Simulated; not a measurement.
Run report: HfO2, geometry relaxation (part 1 of 2)

HfO2 (6 atoms in the cell), computed with DFT r2SCAN, scalar-relativistic, plane waves, PAW, no spin polarisation.

The structure was made by swapping elements on the sites of another compound; it need not be a known phase. It belongs to a series of runs on one base structure; here: Si -> Hf on all its sites, cell and atoms relaxed.

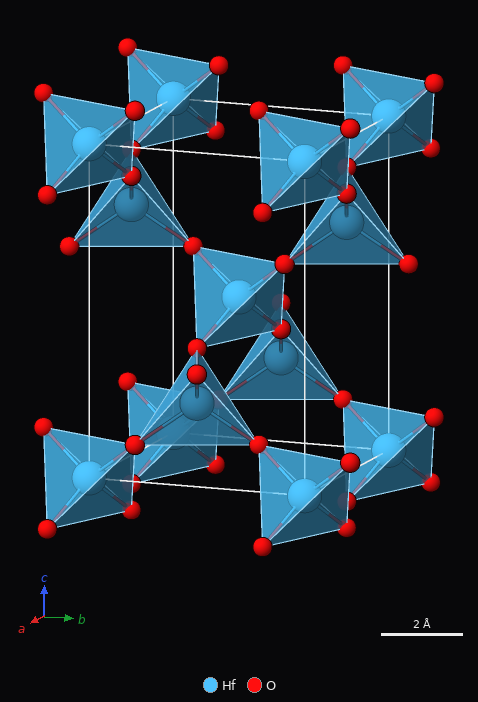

The structure as given in the input (polyhedral view of the cell 2 times as large as that of the calculation, set on its symmetry axes, seen slightly off an axis; polyhedra are completed across the faces of the cell).

Key numbers

```csv
quantity,value
outcome,converged
space group (tolerance 0.01 Å),I-42d (122)
electrons treated,76
free energy,−33750.5084 eV
Fermi energy,3.103 eV
gap on the k-point mesh,5.14 eV
pressure,0.16 GPa
final volume,179.64 Å³
largest force (length of the vector) at the end,0.006 eV/Å
final cell,"a = 6.337 Å, b = 6.337 Å, c = 6.337 Å, α = 120.10°, β = 120.10°, γ = 89.82°"
hardware,"1 thread of Intel Xeon (Sapphire Rapids), 32 GiB of memory available, shared host"
wall time,3.2 min
peak memory,1 GiB
```

Notes

Spin–orbit coupling is left out, which matters for Hf.

The input
```yaml
crystal:
  lattice:
    - [-2.8653478174, 2.8653478174, 4.2370410732]
    - [2.8653478174, -2.8653478174, 4.2370410732]
    - [2.8653478174, 2.8653478174, -4.2370410732]
  atoms:
    - { symbol: Hf, position: [0.0, 0.0, 0.0] }
    - { symbol: Hf, position: [0.75, 0.25, 0.5] }
    - { symbol: O, position: [0.375, 0.2224564639, 0.3474564639] }
    - { symbol: O, position: [0.9724564639, 0.625, 0.8474564639] }
    - { symbol: O, position: [0.7775435361, 0.125, 0.1525435361] }
    - { symbol: O, position: [0.875, 0.0275435361, 0.6525435361] }
basis:
  ecutwfc: 500
kpoints:
  mp_grid: { grid: [6, 6, 6] }
hamiltonian:
  xc: r2scan
scf:
  occupations: { method: gaussian, width: 0.1 }
output:
  forces: true
  stress: true
  eigenvalues: true
relax:
  adjacent_minimum: "off"
  f_tol: 0.05
  max_steps: 60
  cell: { stress_tol: 0.5 }
```

Command:
```bash
dft run input.yaml --threads 1 --pin off --max-ram 2560MiB --backend cpu --events-out ev --progress --plain --runs-dir out
```

The program's output
```
Engine: dft, x86_64-unknown-linux-gnu
Pseudopotentials: kind: paw
Pseudopotential: Hf, paw, valence charge 26, recommended cutoff 500 eV (meta_gga), Hf.paw
Pseudopotential: O, paw, valence charge 6, recommended cutoff 500 eV (meta_gga), O.paw
Functional definition: r2SCAN
  parameter k0 = 0.174
  parameter k1 = 0.065
  parameter a1 = 4.9479
  exchange = r2scan_x(k0 = k0, k1 = k1, a1 = a1)
  correlation = r2scan_c
Crystal: 6 atoms, lattice volume = 139.148 Å³
Basis set: ecut = 500 eV, 3551 PW (Γ), exchange–correlation on 180×180×180 points (64 copies of the dense FFT grid, shifted against one another)
Bands: 46, of which v1, the nominal top of the filled ones, is band 38 counted from 1 (37 counted from 0)
Symmetry: 8 space group operations
Space group: I-42d (ITA 122), of the structure as read, at distance tolerance 5.2e-5 Å
k-points: 30 of 216 (time reversal used)
Non-local potential: Hf, projectors of the file, l = 0: 3, l = 1: 2, l = 2: 2, l = 3: 3
Non-local potential: O, projectors of the file, l = 0: 2, l = 1: 2, l = 2: 1
PAW form: soft (Blöchl's): semilocal exchange-correlation on the pseudo side does not see the compensation charge
PAW frozen core: Hf, regenerated for the run's functional (the file was generated under x = pbe(κ = 0.804, μ = 0.2195149727645171), c = pbe(β = 0.06672455060314922))
PAW frozen core: O, regenerated for the run's functional (the file was generated under x = pbe(κ = 0.804, μ = 0.2195149727645171), c = pbe(β = 0.06672455060314922))
PAW one-centre angular grid: Hf, 974 points (default); XC on 160 Gauss nodes
PAW one-centre angular grid: O, 302 points (default); XC on 160 Gauss nodes
Initial density: superposition of atomic densities (neutral atoms: chi_scale 0, normalization atom), corrected by the library's trained network
Initial wavefunctions: pseudopotential atomic-orbital guess
Functional: x = r2scan, c = r2scan; τ floored in thin density (d = 2e-4 eV/Å³)
SCF iter   1: F=—  HF=-33749.458890 eV  |F-HF|=—  |Δ(HF+E_count)|=         —  Δρ=7.94e-3  dr2=9.01e-2  dr2_τ=4.91e-1  ethr=1.77e-3  ⟨swp⟩=5.2  Hψ=4850  notcnv=0
preconditioner: auto → Resta (q_TF=auto, 2.467 Å⁻¹)  ε∞=3.0  [insulator: Δε(μ)=5.536 eV  Ē_g=18.678 eV  σ=0.100 eV  W_gap=1.00  n_scr=26 (ndim 8)  ℏωp=26.7 eV  f_vac=0.441  D(μ)=0.00/eV (n_scr^D=0)  ε∞_Penn≈3.0]
SCF iter   2: F=—  HF=-33749.552496 eV  |F-HF|=—  |Δ(HF+E_count)|=   9.36e-2  Δρ=3.92e-3  dr2=1.32e-2  dr2_τ=3.45e-3  ethr=1.19e-4  ⟨swp⟩=2.0  Hψ=2931  notcnv=0  defer=69
SCF iter   3: F=—  HF=-33749.553239 eV  |F-HF|=—  |Δ(HF+E_count)|=   7.42e-4  Δρ=2.53e-3  dr2=5.74e-3  dr2_τ=5.51e-4  ethr=1.74e-5  ⟨swp⟩=2.0  Hψ=1731  notcnv=0  defer=69
SCF iter   4: F=—  HF=-33749.555658 eV  |F-HF|=—  |Δ(HF+E_count)|=   2.42e-3  Δρ=1.40e-3  dr2=3.71e-3  dr2_τ=2.33e-4  ethr=7.55e-6  ⟨swp⟩=3.0  Hψ=2506  notcnv=0  defer=69
SCF iter   5: F=—  HF=-33749.555606 eV  |F-HF|=—  |Δ(HF+E_count)|=   5.20e-5  Δρ=2.53e-4  dr2=2.17e-4  dr2_τ=4.28e-6  ethr=4.88e-6  ⟨swp⟩=2.1  Hψ=2076  notcnv=0  defer=69
SCF iter   6: F=—  HF=-33749.555847 eV  |F-HF|=—  |Δ(HF+E_count)|=   2.40e-4  Δρ=1.55e-4  dr2=4.10e-5  dr2_τ=3.05e-6  ethr=2.85e-7  ⟨swp⟩=2.0  Hψ=1814  notcnv=0  defer=67
SCF iter   7: F=—  HF=-33749.555965 eV  |F-HF|=—  |Δ(HF+E_count)|=   1.18e-4  Δρ=3.32e-5  dr2=1.35e-6  dr2_τ=6.75e-8  ethr=5.39e-8  ⟨swp⟩=2.0  Hψ=2196  notcnv=0  defer=67
SCF iter   8: F=-33749.555970 eV  HF=-33749.555969 eV  |F-HF|=1.58e-7  |Δ(HF+E_count)|=   4.76e-6  Δρ=3.43e-6  dr2=2.00e-8  dr2_τ=2.70e-9  ethr=1.32e-10  ⟨swp⟩=9.0  Hψ=7115  notcnv=0
SCF 1 converged in 8 iterations: F = -33749.555970 eV  dr2 = 2.00e-8
  greatest PAW one-centre occupation: 0.998 electrons in one spin orbital (limit 2), on the Hf atom at site 0 (counted from 0), in its partial waves of l = 3
relax step   1: F+E_penalty+E_count = -33749.55596954 eV  Δ(F+E_penalty+E_count) = +0.000e0 eV  max|allowed force component| = 1.351e0 eV/Å  Δτ_max = 0.0000 Å  P = +15.422 GPa  Ω = 139.148 Å³  (8 SCF iters, dr2 threshold 1.00e-7 eV, accepted)
Crystal: 6 atoms, lattice volume = 157.808 Å³
Basis set: ecut = 500 eV, 3993 PW (Γ), exchange–correlation on 180×180×180 points (64 copies of the dense FFT grid, shifted against one another)
Initial density: handed on by an earlier stage of this run
Initial wavefunctions: those handed on with the density
iter 1 solved again at ethr=4.64e-4 eV; its pass at ethr=3.10e-3 eV (dr2=3.53e-1 eV) is discarded
SCF iter   1: F=—  HF=-33749.416109 eV  |F-HF|=—  |Δ(HF+E_count)|=         —  Δρ=1.21e-2  dr2=3.53e-1  dr2_τ=1.20e0  ethr=4.64e-4  ⟨swp⟩=1.1  Hψ=7903  notcnv=0
preconditioner: auto → Resta (q_TF=auto, 2.415 Å⁻¹)  ε∞=3.0  [insulator: Δε(μ)=4.958 eV  Ē_g=17.891 eV  σ=0.100 eV  W_gap=1.00  n_scr=34 (ndim 8)  ℏωp=25.1 eV  f_vac=0.497  D(μ)=0.00/eV (n_scr^D=0)  ε∞_Penn≈3.0  vacuum switching on, ρ_ref=2.3e-2 e/Å³]
SCF iter   2: F=—  HF=-33750.382941 eV  |F-HF|=—  |Δ(HF+E_count)|=   9.67e-1  Δρ=7.10e-3  dr2=1.24e-1  dr2_τ=2.61e-3  ethr=4.64e-4  ⟨swp⟩=3.3  Hψ=2759  notcnv=0
SCF iter   3: F=—  HF=-33750.385151 eV  |F-HF|=—  |Δ(HF+E_count)|=   2.21e-3  Δρ=8.13e-3  dr2=8.38e-2  dr2_τ=1.15e-2  ethr=1.63e-4  ⟨swp⟩=2.0  Hψ=2534  notcnv=0  defer=2
SCF iter   4: F=—  HF=-33750.351828 eV  |F-HF|=—  |Δ(HF+E_count)|=   3.33e-2  Δρ=2.39e-3  dr2=5.74e-3  dr2_τ=5.31e-4  ethr=1.10e-4  ⟨swp⟩=2.0  Hψ=2389  notcnv=0  defer=2
SCF iter   5: F=—  HF=-33750.355958 eV  |F-HF|=—  |Δ(HF+E_count)|=   4.13e-3  Δρ=2.18e-3  dr2=6.49e-3  dr2_τ=7.06e-4  ethr=7.56e-6  ⟨swp⟩=2.0  Hψ=2527  notcnv=0  defer=2
SCF iter   6: F=—  HF=-33750.354463 eV  |F-HF|=—  |Δ(HF+E_count)|=   1.49e-3  Δρ=5.57e-4  dr2=4.52e-4  dr2_τ=4.75e-5  ethr=7.56e-6  ⟨swp⟩=2.0  Hψ=1873  notcnv=0  defer=2
SCF iter   7: F=—  HF=-33750.354641 eV  |F-HF|=—  |Δ(HF+E_count)|=   1.78e-4  Δρ=2.50e-4  dr2=8.16e-5  dr2_τ=2.70e-5  ethr=5.95e-7  ⟨swp⟩=2.0  Hψ=2511  notcnv=0  defer=2
SCF iter   8: F=—  HF=-33750.354610 eV  |F-HF|=—  |Δ(HF+E_count)|=   3.10e-5  Δρ=5.75e-5  dr2=3.93e-6  dr2_τ=3.23e-7  ethr=1.07e-7  ⟨swp⟩=2.7  Hψ=2829  notcnv=0  defer=2
SCF iter   9: F=-33750.354610 eV  HF=-33750.354610 eV  |F-HF|=1.74e-7  |Δ(HF+E_count)|=   7.84e-8  Δρ=1.41e-5  dr2=2.56e-7  dr2_τ=3.42e-8  ethr=7.89e-10  ⟨swp⟩=7.4  Hψ=8497  notcnv=0
SCF 2 converged in 9 iterations: F = -33750.354610 eV  dr2 = 2.56e-7
  greatest PAW one-centre occupation: 0.999 electrons in one spin orbital (limit 2), on the Hf atom at site 1 (counted from 0), in its partial waves of l = 3
relax step   2: F+E_penalty+E_count = -33750.35460984 eV  Δ(F+E_penalty+E_count) = -7.986e-1 eV  max|allowed force component| = 7.590e-2 eV/Å  Δτ_max = 0.0269 Å  P = +0.847 GPa  Ω = 157.808 Å³  energy of the carried Pulay correction = -6.298e-3 eV  (9 SCF iters, dr2 threshold 6.00e-7 eV, accepted)
Crystal: 6 atoms, lattice volume = 162.305 Å³
Basis set: ecut = 500 eV, 4121 PW (Γ), exchange–correlation on 180×180×180 points (64 copies of the dense FFT grid, shifted against one another)
iter 1 solved again at ethr=2.12e-5 eV; its pass at ethr=3.10e-3 eV (dr2=1.61e-2 eV) is discarded
SCF iter   1: F=—  HF=-33750.199931 eV  |F-HF|=—  |Δ(HF+E_count)|=         —  Δρ=4.32e-3  dr2=1.58e-2  dr2_τ=4.07e-1  ethr=2.12e-5  ⟨swp⟩=2.0  Hψ=8012  notcnv=0
preconditioner: auto → Resta (q_TF=auto, 2.404 Å⁻¹)  ε∞=2.9  [insulator: Δε(μ)=5.056 eV  Ē_g=18.110 eV  σ=0.100 eV  W_gap=1.00  n_scr=34 (ndim 8)  ℏωp=24.7 eV  f_vac=0.486  D(μ)=0.00/eV (n_scr^D=0)  ε∞_Penn≈2.9  vacuum switching on, ρ_ref=2.4e-2 e/Å³]
SCF iter   2: F=—  HF=-33750.385045 eV  |F-HF|=—  |Δ(HF+E_count)|=   1.85e-1  Δρ=2.03e-3  dr2=5.49e-3  dr2_τ=3.83e-4  ethr=2.08e-5  ⟨swp⟩=2.0  Hψ=2631  notcnv=0
SCF iter   3: F=—  HF=-33750.385210 eV  |F-HF|=—  |Δ(HF+E_count)|=   1.64e-4  Δρ=1.49e-3  dr2=2.64e-3  dr2_τ=4.34e-4  ethr=7.23e-6  ⟨swp⟩=2.0  Hψ=2280  notcnv=0
SCF iter   4: F=—  HF=-33750.384758 eV  |F-HF|=—  |Δ(HF+E_count)|=   4.51e-4  Δρ=3.50e-4  dr2=1.11e-4  dr2_τ=1.81e-5  ethr=3.47e-6  ⟨swp⟩=2.0  Hψ=2249  notcnv=0
SCF iter   5: F=—  HF=-33750.384968 eV  |F-HF|=—  |Δ(HF+E_count)|=   2.10e-4  Δρ=1.14e-4  dr2=1.03e-5  dr2_τ=1.85e-6  ethr=1.46e-7  ⟨swp⟩=2.0  Hψ=2520  notcnv=0
SCF iter   6: F=—  HF=-33750.384982 eV  |F-HF|=—  |Δ(HF+E_count)|=   1.40e-5  Δρ=7.82e-5  dr2=5.17e-6  dr2_τ=6.86e-7  ethr=1.36e-8  ⟨swp⟩=2.0  Hψ=2520  notcnv=0
SCF iter   7: F=-33750.384985 eV  HF=-33750.384985 eV  |F-HF|=3.20e-8  |Δ(HF+E_count)|=   3.13e-6  Δρ=9.53e-6  dr2=1.25e-7  dr2_τ=7.59e-8  ethr=7.89e-10  ⟨swp⟩=7.0  Hψ=8347  notcnv=0
SCF 3 converged in 7 iterations: F = -33750.384985 eV  dr2 = 1.25e-7
relax step   3: F+E_penalty+E_count = -33750.38498492 eV  Δ(F+E_penalty+E_count) = -3.038e-2 eV  max|allowed force component| = 1.410e-1 eV/Å  Δτ_max = 0.0454 Å  P = -0.054 GPa  Ω = 162.305 Å³  energy of the carried Pulay correction = -7.700e-3 eV  (7 SCF iters, dr2 threshold 6.00e-7 eV, accepted)
Crystal: 6 atoms, lattice volume = 176.389 Å³
Basis set: ecut = 500 eV, 4477 PW (Γ), exchange–correlation on 180×180×180 points (64 copies of the dense FFT grid, shifted against one another)
iter 1 solved again at ethr=3.05e-4 eV; its pass at ethr=3.10e-3 eV (dr2=2.32e-1 eV) is discarded
SCF iter   1: F=—  HF=-33749.028740 eV  |F-HF|=—  |Δ(HF+E_count)|=         —  Δρ=1.52e-2  dr2=2.30e-1  dr2_τ=6.11e0  ethr=3.05e-4  ⟨swp⟩=2.0  Hψ=8598  notcnv=0
preconditioner: auto → Resta (q_TF=auto, 2.371 Å⁻¹)  ε∞=2.7  [insulator: Δε(μ)=4.852 eV  Ē_g=17.965 eV  σ=0.100 eV  W_gap=1.00  n_scr=50 (ndim 8)  ℏωp=23.7 eV  f_vac=0.516  D(μ)=0.00/eV (n_scr^D=0)  ε∞_Penn≈2.7  vacuum switching on, ρ_ref=2.3e-2 e/Å³]
SCF iter   2: F=—  HF=-33750.419389 eV  |F-HF|=—  |Δ(HF+E_count)|=    1.39e0  Δρ=7.40e-3  dr2=5.96e-2  dr2_τ=7.08e-3  ethr=3.03e-4  ⟨swp⟩=3.3  Hψ=2712  notcnv=0
SCF iter   3: F=—  HF=-33750.428022 eV  |F-HF|=—  |Δ(HF+E_count)|=   8.63e-3  Δρ=4.07e-3  dr2=2.18e-2  dr2_τ=3.08e-3  ethr=7.84e-5  ⟨swp⟩=2.0  Hψ=2568  notcnv=0  defer=35
SCF iter   4: F=—  HF=-33750.425321 eV  |F-HF|=—  |Δ(HF+E_count)|=   2.70e-3  Δρ=9.90e-4  dr2=1.50e-3  dr2_τ=2.98e-4  ethr=2.87e-5  ⟨swp⟩=2.0  Hψ=2268  notcnv=0  defer=35
SCF iter   5: F=—  HF=-33750.426164 eV  |F-HF|=—  |Δ(HF+E_count)|=   8.43e-4  Δρ=6.05e-4  dr2=4.34e-4  dr2_τ=4.24e-5  ethr=1.98e-6  ⟨swp⟩=2.0  Hψ=2485  notcnv=0  defer=35
SCF iter   6: F=—  HF=-33750.426449 eV  |F-HF|=—  |Δ(HF+E_count)|=   2.85e-4  Δρ=2.80e-4  dr2=8.75e-5  dr2_τ=9.51e-6  ethr=5.72e-7  ⟨swp⟩=2.0  Hψ=2446  notcnv=0  defer=35
SCF iter   7: F=—  HF=-33750.426463 eV  |F-HF|=—  |Δ(HF+E_count)|=   1.33e-5  Δρ=5.03e-5  dr2=2.23e-6  dr2_τ=4.76e-7  ethr=1.15e-7  ⟨swp⟩=2.0  Hψ=2458  notcnv=0  defer=35
SCF iter   8: F=—  HF=-33750.426465 eV  |F-HF|=—  |Δ(HF+E_count)|=   2.52e-6  Δρ=3.00e-5  dr2=1.01e-6  dr2_τ=9.50e-8  ethr=7.89e-10  ⟨swp⟩=10.7  Hψ=7958  notcnv=0
SCF iter   9: F=-33750.426466 eV  HF=-33750.426466 eV  |F-HF|=6.22e-9  |Δ(HF+E_count)|=   5.08e-7  Δρ=3.65e-6  dr2=1.43e-8  dr2_τ=1.62e-9  ethr=7.89e-10  ⟨swp⟩=6.0  Hψ=6414  notcnv=0
SCF 4 converged in 9 iterations: F = -33750.426466 eV  dr2 = 1.43e-8
  greatest PAW one-centre occupation: 0.999 electrons in one spin orbital (limit 2), on the Hf atom at site 0 (counted from 0), in its partial waves of l = 3
relax step   4: F+E_penalty+E_count = -33750.42646561 eV  Δ(F+E_penalty+E_count) = -4.148e-2 eV  max|allowed force component| = 2.049e-1 eV/Å  Δτ_max = 0.1772 Å  P = -2.103 GPa  Ω = 176.389 Å³  energy of the carried Pulay correction = -1.184e-2 eV  (9 SCF iters, dr2 threshold 6.00e-7 eV, accepted)
Crystal: 6 atoms, lattice volume = 176.993 Å³
Basis set: ecut = 500 eV, 4517 PW (Γ), exchange–correlation on 180×180×180 points (64 copies of the dense FFT grid, shifted against one another)
iter 1 solved again at ethr=3.30e-4 eV; its pass at ethr=3.10e-3 eV (dr2=2.51e-1 eV) is discarded
SCF iter   1: F=—  HF=-33749.988196 eV  |F-HF|=—  |Δ(HF+E_count)|=         —  Δρ=1.56e-2  dr2=2.52e-1  dr2_τ=7.38e0  ethr=3.30e-4  ⟨swp⟩=1.0  Hψ=8252  notcnv=0
preconditioner: auto → Resta (q_TF=auto, 2.370 Å⁻¹)  ε∞=2.7  [insulator: Δε(μ)=4.809 eV  Ē_g=18.137 eV  σ=0.100 eV  W_gap=1.00  n_scr=50 (ndim 8)  ℏωp=23.7 eV  f_vac=0.511  D(μ)=0.00/eV (n_scr^D=0)  ε∞_Penn≈2.7  vacuum switching on, ρ_ref=2.4e-2 e/Å³]
SCF iter   2: F=—  HF=-33750.461407 eV  |F-HF|=—  |Δ(HF+E_count)|=   4.73e-1  Δρ=7.22e-3  dr2=3.93e-2  dr2_τ=8.13e-3  ethr=3.30e-4  ⟨swp⟩=2.6  Hψ=2646  notcnv=0
SCF iter   3: F=—  HF=-33750.478321 eV  |F-HF|=—  |Δ(HF+E_count)|=   1.69e-2  Δρ=2.26e-3  dr2=7.01e-3  dr2_τ=4.99e-4  ethr=5.17e-5  ⟨swp⟩=2.1  Hψ=2255  notcnv=0  defer=54
SCF iter   4: F=—  HF=-33750.480472 eV  |F-HF|=—  |Δ(HF+E_count)|=   2.15e-3  Δρ=8.95e-4  dr2=1.38e-3  dr2_τ=2.23e-4  ethr=9.23e-6  ⟨swp⟩=2.0  Hψ=2408  notcnv=0  defer=54
SCF iter   5: F=—  HF=-33750.480499 eV  |F-HF|=—  |Δ(HF+E_count)|=   2.73e-5  Δρ=3.44e-4  dr2=2.13e-4  dr2_τ=1.25e-5  ethr=1.81e-6  ⟨swp⟩=2.0  Hψ=2185  notcnv=0  defer=54
SCF iter   6: F=—  HF=-33750.480707 eV  |F-HF|=—  |Δ(HF+E_count)|=   2.08e-4  Δρ=1.45e-4  dr2=2.92e-5  dr2_τ=2.22e-6  ethr=2.80e-7  ⟨swp⟩=2.0  Hψ=2253  notcnv=0  defer=54
SCF iter   7: F=—  HF=-33750.480724 eV  |F-HF|=—  |Δ(HF+E_count)|=   1.72e-5  Δρ=4.46e-5  dr2=2.20e-6  dr2_τ=1.61e-7  ethr=3.84e-8  ⟨swp⟩=2.0  Hψ=2349  notcnv=0  defer=54
SCF iter   8: F=-33750.480726 eV  HF=-33750.480726 eV  |F-HF|=1.55e-7  |Δ(HF+E_count)|=   1.75e-6  Δρ=6.59e-6  dr2=7.82e-8  dr2_τ=1.70e-8  ethr=7.89e-10  ⟨swp⟩=12.1  Hψ=8469  notcnv=0
SCF 5 converged in 8 iterations: F = -33750.480726 eV  dr2 = 7.82e-8
relax step   5: F+E_penalty+E_count = -33750.48072559 eV  Δ(F+E_penalty+E_count) = -5.426e-2 eV  max|allowed force component| = 7.361e-3 eV/Å  Δτ_max = 0.2000 Å  P = +0.976 GPa  Ω = 176.993 Å³  energy of the carried Pulay correction = -1.200e-2 eV  (8 SCF iters, dr2 threshold 6.00e-7 eV, accepted)
Crystal: 6 atoms, lattice volume = 179.635 Å³
Basis set: ecut = 500 eV, 4581 PW (Γ), exchange–correlation on 180×180×180 points (64 copies of the dense FFT grid, shifted against one another)
iter 1 solved again at ethr=3.43e-5 eV; its pass at ethr=3.10e-3 eV (dr2=2.61e-2 eV) is discarded
```
